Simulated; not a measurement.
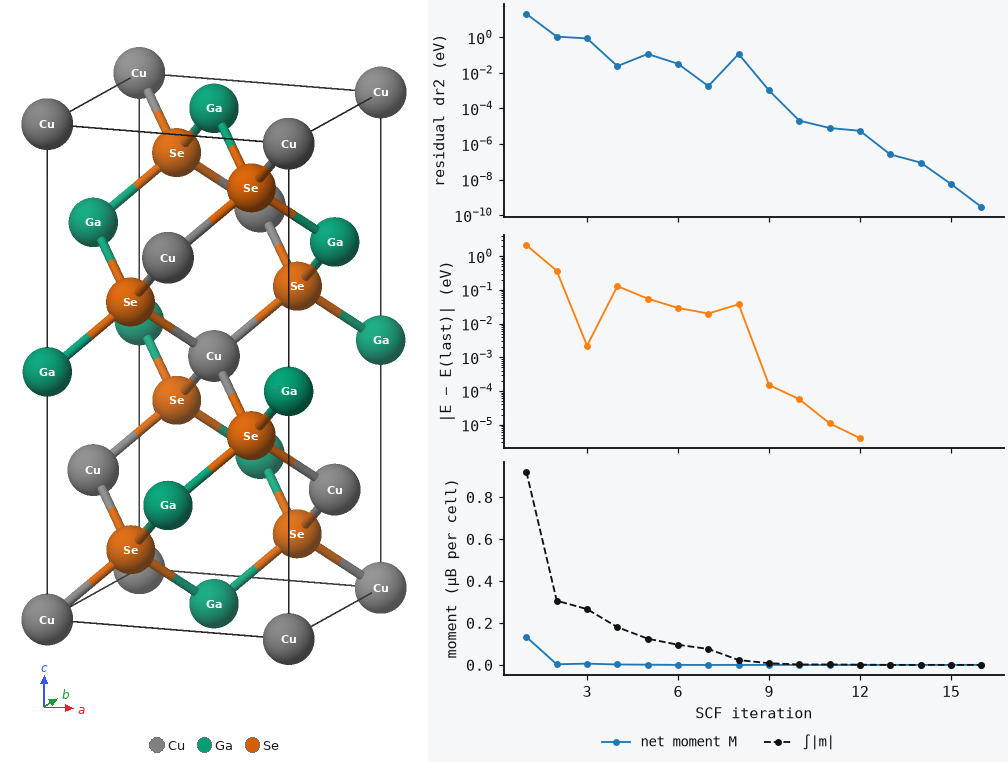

Beside the plot: the structure in its conventional cell.

The plot shows the SCF iterations of a calculation: density residual dr2, distance of the Harris–Foulkes energy from its last value, magnetic moments. Energy differences below 3 × 10⁻⁶ eV aren't drawn. dr2 is the charge part; the magnetisation has a residual of its own.

Program: an electronic-structure code.

```
crystal:
  lattice:
    - [-2.80955, 2.80955, 5.513]
    - [2.80955, -2.80955, 5.513]
    - [2.80955, 2.80955, -5.513]
  atoms:
    - { symbol: Cu, position: [0.0, 0.0, 0.0], spin: 1.0 }
    - { symbol: Cu, position: [0.75, 0.25, 0.5], spin: 1.0 }
    - { symbol: Ga, position: [0.5, 0.5, 0.0] }
    - { symbol: Ga, position: [0.25, 0.75, 0.5] }
    - { symbol: Se, position: [0.375, 0.37562, 0.50062] }
    - { symbol: Se, position: [0.62438, 0.125, 0.99938] }
    - { symbol: Se, position: [0.875, 0.87438, 0.49938] }
    - { symbol: Se, position: [0.12562, 0.625, 0.00062] }
magnetization:
  spin_polarized: true
hamiltonian:
  xc: pbe
  pseudopotentials: { kind: paw }
  hubbard: { sites: [{ species: Cu, l: d, u_eff: 4.0 }] }
basis:
  ecutwfc: 420
kpoints:
  mp_grid: { grid: [4, 4, 5] }
scf:
  occupations: { method: fermi_dirac, width: 0.1 }
output:
  forces: true
  stress: true
```

### How did this run end?

The run converged; it took 16 iterations. The residual falls unevenly and jumps up by a factor of two or more twice on the way down, most sharply at step 8 (by a factor of about 60). The program keeps the magnetisation out of the quasi-Newton mixer until iteration 6 and then restarts the mixer with it. The program put off closing at iteration 14, as the moment had not settled.

### What happens to the magnetisation?

The net moment goes from 0.13 to 0.00 μB per cell. ∫|m| ends at 0.0 μB, so the magnetism dies out.

Run time: the run behind this (8 atoms in its input) took 34 s of wall time on 2 threads (processor not recorded). The program was a development build.
